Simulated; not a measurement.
**Geometry relaxation, with input and output: CH4AlBrCl2 (part 1 of 2)**

System: CH4AlBrCl2.
Method: RKS PBE0-D4/def2-TZVP.

The geometry is a transition state displaced along its imaginary mode. The reaction was set up to form Al1–Br6 and Cl2–H5 and to break Al1–Cl2 and H5–Br6 (atoms counted from 1 in the order of the input); sticks are drawn by distance alone. Figures and captions count atoms from 1; the log counts them from 0 in places.

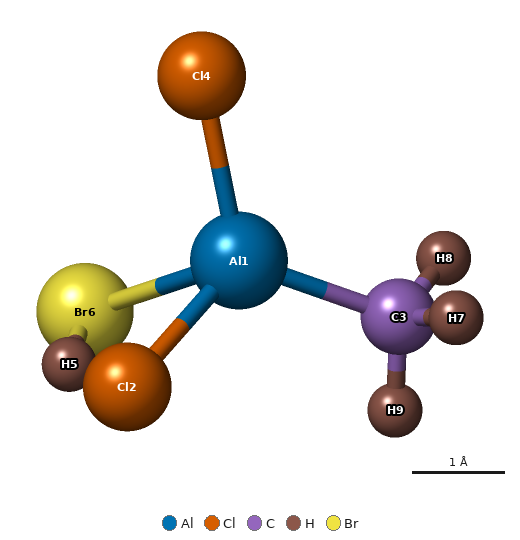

Figure 1. The structure as given in the input (ball-and-stick view, seen at a tilt; atoms are numbered from 1 in the order of the input). Sticks mark near contacts.

Input file
```yaml
crystal:
  periodic: [false, false, false]
  atoms:
    - {symbol: Al, position_ang: [0.046084, 0.464071, 0.505477]}
    - {symbol: Cl, position_ang: [2.056722, 0.116076, 1.138561]}
    - {symbol: C, position_ang: [-0.344482, 0.246301, -1.381077]}
    - {symbol: Cl, position_ang: [-1.010716, 1.807506, 1.740960]}
    - {symbol: H, position_ang: [0.810770, -1.419211, 1.656541]}
    - {symbol: Br, position_ang: [-0.382738, -1.909780, 1.640217]}
    - {symbol: H, position_ang: [0.075730, 1.128416, -1.880447]}
    - {symbol: H, position_ang: [-1.407844, 0.199651, -1.626239]}
    - {symbol: H, position_ang: [0.156474, -0.633029, -1.793994]}
basis:
  gaussian: {orbitals: def2-TZVP}
hamiltonian: {xc: pbe0, dispersion: d4}
relax: {f_tol: 0.005, max_steps: 200}
```

Machine: 8 threads of Arm Neoverse V1, 23 GiB of memory available, shared host.

Launch command:
```bash
dft run in.yaml --threads 8 --pin off --events-out ev --progress --plain --max-ram 19148MiB
```

What the program printed
```
Functional definition: PBE0
  name "PBE0"
  cite "Adamo & Barone, J. Chem. Phys. 110, 6158 (1999) doi:10.1063/1.478522"
  cite "Perdew, Burke & Ernzerhof, Phys. Rev. Lett. 77, 3865 (1996) doi:10.1103/PhysRevLett.77.3865"
  parent pbe
  parameter a = 0.25
  parameter kappa = 0.804
  parameter beta = 0.06672455060314922
  exchange = (1 - a)*pbe_x(kappa = kappa, mu = beta*pi^2/3) + a*exact_x
  correlation = pbe_c(beta = beta)
1584 factors; their error is unknown
mean field evaluation 1: about -102768.4785 eV, gradient 5.3e1 eV
mean field evaluation 2: about -102765.5108 eV, gradient 5.8e1 eV
mean field evaluation 4: about -102774.9063 eV, gradient 2.8e0 eV
mean field evaluation 8: about -102774.9221 eV, gradient 2.0e-1 eV
mean field evaluation 16: about -102775.4367 eV, gradient 2.7e-4 eV
mean field -102775.43674084 eV, -3776.9276365326 hartree, gradient 2.0e-5 eV, S^2 0.000000; 0 other end points of the search recorded, 0 dependent functions left out
the calculation of the forces begins
reference -102775.43677314 eV, -3776.9276377198 hartree; 46, 46 occupied and 168, 168 virtual orbitals, 1584 factors
relax step   1: F+E_penalty+E_count = -102775.67872734 eV  Δ(F+E_penalty+E_count) = +0.000e0 eV  max|allowed force component| = 5.492e0 eV/Å  Δτ_max = 0.0000 Å  (28 SCF iters, accepted)
these checks for a lower state are left out or cut short: starts, cluster_reference, orbital_swaps, neighbouring_geometries, increment
1584 factors; their error is unknown
mean field -102775.94563630 eV, -3776.9463380959 hartree, gradient 9.2e-6 eV, S^2 0.000000; 0 other end points of the search recorded, 0 dependent functions left out
the calculation of the forces begins
reference -102775.94566894 eV, -3776.9463392955 hartree; 46, 46 occupied and 168, 168 virtual orbitals, 1584 factors
relax step   2: F+E_penalty+E_count = -102776.18445001 eV  Δ(F+E_penalty+E_count) = -5.057e-1 eV  max|allowed force component| = 6.942e-1 eV/Å  Δτ_max = 0.1994 Å  (30 SCF iters, accepted)
these checks for a lower state are left out or cut short: starts, cluster_reference, orbital_swaps, neighbouring_geometries, increment
1584 factors; their error is unknown
mean field evaluation 32: about -102775.9570 eV, gradient 6.8e-6 eV
mean field -102775.95704984 eV, -3776.9467575359 hartree, gradient 6.9e-6 eV, S^2 0.000000; 0 other end points of the search recorded, 0 dependent functions left out
the calculation of the forces begins
reference -102775.95708247 eV, -3776.9467587348 hartree; 46, 46 occupied and 168, 168 virtual orbitals, 1584 factors
relax step   3: F+E_penalty+E_count = -102776.19572240 eV  Δ(F+E_penalty+E_count) = -1.127e-2 eV  max|allowed force component| = 7.986e-1 eV/Å  Δτ_max = 0.1939 Å  (30 SCF iters, accepted)
these checks for a lower state are left out or cut short: starts, cluster_reference, orbital_swaps, neighbouring_geometries, increment
1584 factors; their error is unknown
mean field -102775.92901581 eV, -3776.9457273042 hartree, gradient 7.0e-6 eV, S^2 0.000000; 0 other end points of the search recorded, 0 dependent functions left out
the calculation of the forces begins
reference -102775.92904856 eV, -3776.9457285077 hartree; 46, 46 occupied and 168, 168 virtual orbitals, 1584 factors
relax step   4: F+E_penalty+E_count = -102776.16500272 eV  Δ(F+E_penalty+E_count) = +3.072e-2 eV  max|allowed force component| = 4.713e-1 eV/Å  Δτ_max = 0.1785 Å  (30 SCF iters, rejected (line search))
these checks for a lower state are left out or cut short: starts, cluster_reference, orbital_swaps, neighbouring_geometries, increment
1584 factors; their error is unknown
mean field -102775.98351010 eV, -3776.9477299325 hartree, gradient 1.8e-5 eV, S^2 0.000000; 0 other end points of the search recorded, 0 dependent functions left out
the calculation of the forces begins
reference -102775.98354280 eV, -3776.9477311340 hartree; 46, 46 occupied and 168, 168 virtual orbitals, 1584 factors
relax step   5: F+E_penalty+E_count = -102776.22068985 eV  Δ(F+E_penalty+E_count) = -2.497e-2 eV  max|allowed force component| = 1.796e-1 eV/Å  Δτ_max = 0.0660 Å  (30 SCF iters, accepted)
these checks for a lower state are left out or cut short: starts, cluster_reference, orbital_swaps, neighbouring_geometries, increment
1584 factors; their error is unknown
mean field -102775.99070499 eV, -3776.9479943399 hartree, gradient 2.0e-5 eV, S^2 0.000000; 0 other end points of the search recorded, 0 dependent functions left out
the calculation of the forces begins
reference -102775.99073765 eV, -3776.9479955401 hartree; 46, 46 occupied and 168, 168 virtual orbitals, 1584 factors
relax step   6: F+E_penalty+E_count = -102776.22825694 eV  Δ(F+E_penalty+E_count) = -7.567e-3 eV  max|allowed force component| = 6.856e-2 eV/Å  Δτ_max = 0.0999 Å  (30 SCF iters, accepted)
these checks for a lower state are left out or cut short: starts, cluster_reference, orbital_swaps, neighbouring_geometries, increment
1584 factors; their error is unknown
mean field -102775.99616301 eV, -3776.9481949182 hartree, gradient 1.8e-5 eV, S^2 0.000000; 0 other end points of the search recorded, 0 dependent functions left out
the calculation of the forces begins
reference -102775.99619570 eV, -3776.9481961196 hartree; 46, 46 occupied and 168, 168 virtual orbitals, 1584 factors
relax step   7: F+E_penalty+E_count = -102776.23350990 eV  Δ(F+E_penalty+E_count) = -5.253e-3 eV  max|allowed force component| = 8.630e-2 eV/Å  Δτ_max = 0.0806 Å  (30 SCF iters, accepted)
these checks for a lower state are left out or cut short: starts, cluster_reference, orbital_swaps, neighbouring_geometries, increment
1584 factors; their error is unknown
mean field evaluation 64: about -102775.9985 eV, gradient 4.5e-1 eV
mean field -102775.99865942 eV, -3776.9482866598 hartree, gradient 1.8e-5 eV, S^2 0.000000; 0 other end points of the search recorded, 0 dependent functions left out
the calculation of the forces begins
reference -102775.99869225 eV, -3776.9482878663 hartree; 46, 46 occupied and 168, 168 virtual orbitals, 1584 factors
relax step   8: F+E_penalty+E_count = -102776.23522713 eV  Δ(F+E_penalty+E_count) = -1.717e-3 eV  max|allowed force component| = 1.492e-1 eV/Å  Δτ_max = 0.0834 Å  (30 SCF iters, accepted)
these checks for a lower state are left out or cut short: starts, cluster_reference, orbital_swaps, neighbouring_geometries, increment
1584 factors; their error is unknown
mean field -102775.99939136 eV, -3776.9483135580 hartree, gradient 1.7e-5 eV, S^2 0.000000; 0 other end points of the search recorded, 0 dependent functions left out
the calculation of the forces begins
reference -102775.99942418 eV, -3776.9483147641 hartree; 46, 46 occupied and 168, 168 virtual orbitals, 1584 factors
relax step   9: F+E_penalty+E_count = -102776.23609199 eV  Δ(F+E_penalty+E_count) = -8.649e-4 eV  max|allowed force component| = 4.972e-2 eV/Å  Δτ_max = 0.0124 Å  (31 SCF iters, accepted)
these checks for a lower state are left out or cut short: starts, cluster_reference, orbital_swaps, neighbouring_geometries, increment
1584 factors; their error is unknown
mean field -102775.99961883 eV, -3776.9483219173 hartree, gradient 1.7e-5 eV, S^2 0.000000; 0 other end points of the search recorded, 0 dependent functions left out
the calculation of the forces begins
reference -102775.99965166 eV, -3776.9483231240 hartree; 46, 46 occupied and 168, 168 virtual orbitals, 1584 factors
relax step  10: F+E_penalty+E_count = -102776.23630847 eV  Δ(F+E_penalty+E_count) = -2.165e-4 eV  max|allowed force component| = 7.034e-3 eV/Å  Δτ_max = 0.0154 Å  (29 SCF iters, accepted)
these checks for a lower state are left out or cut short: starts, cluster_reference, orbital_swaps, neighbouring_geometries, increment
1584 factors; their error is unknown
mean field -102775.99956906 eV, -3776.9483200884 hartree, gradient 1.7e-5 eV, S^2 0.000000; 0 other end points of the search recorded, 0 dependent functions left out
the calculation of the forces begins
reference -102775.99960190 eV, -3776.9483212952 hartree; 46, 46 occupied and 168, 168 virtual orbitals, 1584 factors
relax step  11: F+E_penalty+E_count = -102776.23630852 eV  Δ(F+E_penalty+E_count) = -4.674e-8 eV  max|allowed force component| = 1.577e-2 eV/Å  Δτ_max = 0.0071 Å  (31 SCF iters, accepted)
these checks for a lower state are left out or cut short: starts, cluster_reference, orbital_swaps, neighbouring_geometries, increment
1584 factors; their error is unknown
mean field evaluation 96: about -102775.9997 eV, gradient 1.7e-5 eV
mean field -102775.99967986 eV, -3776.9483241601 hartree, gradient 1.7e-5 eV, S^2 0.000000; 0 other end points of the search recorded, 0 dependent functions left out
the calculation of the forces begins
reference -102775.99971270 eV, -3776.9483253670 hartree; 46, 46 occupied and 168, 168 virtual orbitals, 1584 factors
relax step  12: F+E_penalty+E_count = -102776.23635953 eV  Δ(F+E_penalty+E_count) = -5.101e-5 eV  max|allowed force component| = 2.659e-3 eV/Å  Δτ_max = 0.0057 Å  (30 SCF iters, accepted)
```

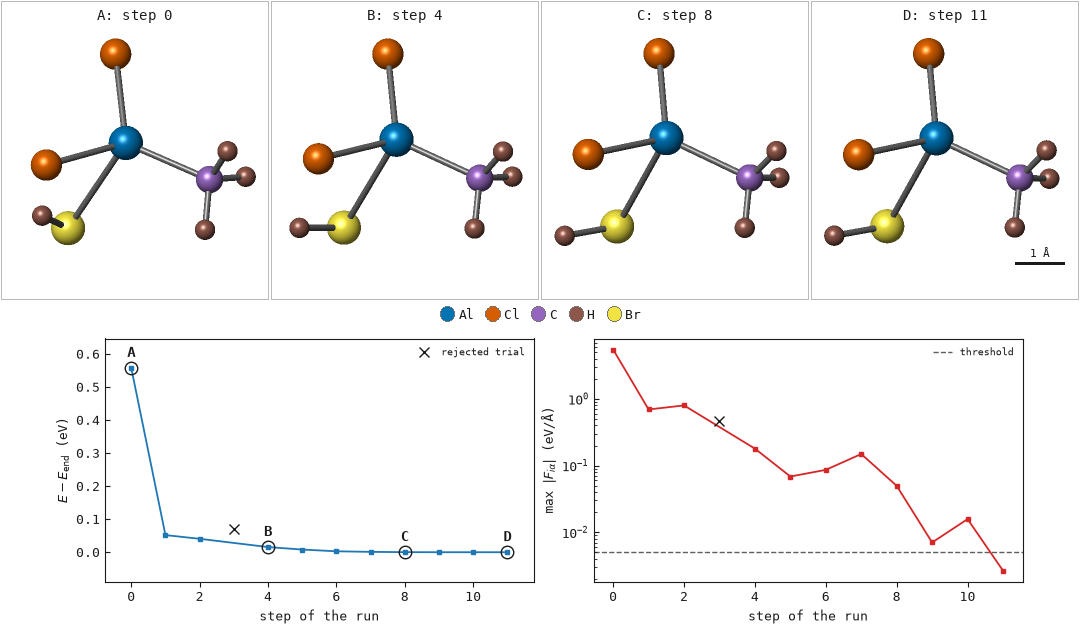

Figure 2. Frames of the relaxation (ball-and-stick view, seen at a tilt) above the curves, on which the letters mark them (the first geometry is step 0 here and step 1 in the log).

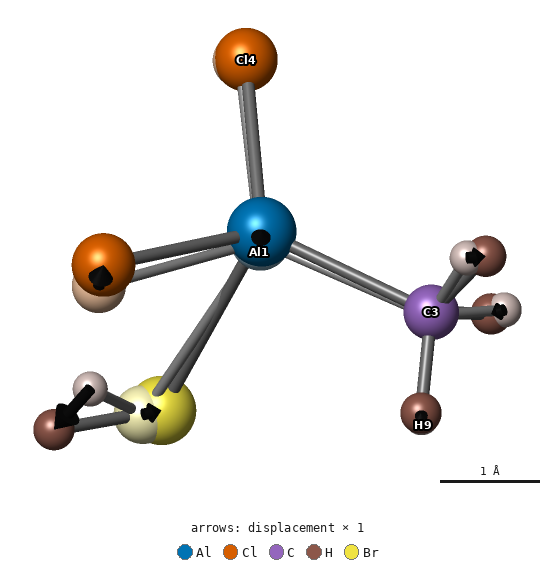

Figure 3. Start (faint) and end (solid) with the displacements as black arrows, at true length (ball-and-stick view, seen at a tilt). The two geometries are laid on each other by the best rigid fit. The atom that moves furthest after the best rigid fit is H5 (0.64 Å). By element the largest moves are H 0.64 Å, Cl 0.31 Å, Br 0.21 Å, Al 0.20 Å, C 0.05 Å. Among the contacts that change: H5–Br6 1.290 → 1.427 Å, Al1–Br6 2.666 → 2.790 Å, Al1–Cl2 2.136 → 2.121 Å, Al1–C3 1.939 → 1.933 Å. Among the angles that change: Al1–Br6–H5 61.2° → 87.1°, Cl2–Al1–Br6 83.1° → 92.5°, C3–Al1–Br6 106.4° → 99.1°. The energy falls by 0.558 eV in 11 geometry steps. The largest force component goes from 5.5 to 0.0027 eV/Å. The line search rejected the trial step at point 3 (counted from 0) and went back. (Atoms are counted from 1 in the order of the input.)

Cost: the PBE0-D4/def2-TZVP run behind this (9 atoms in its input) took 41 s of wall time on 8 threads of Arm Neoverse V1. The machine was shared, and the program was a development build.
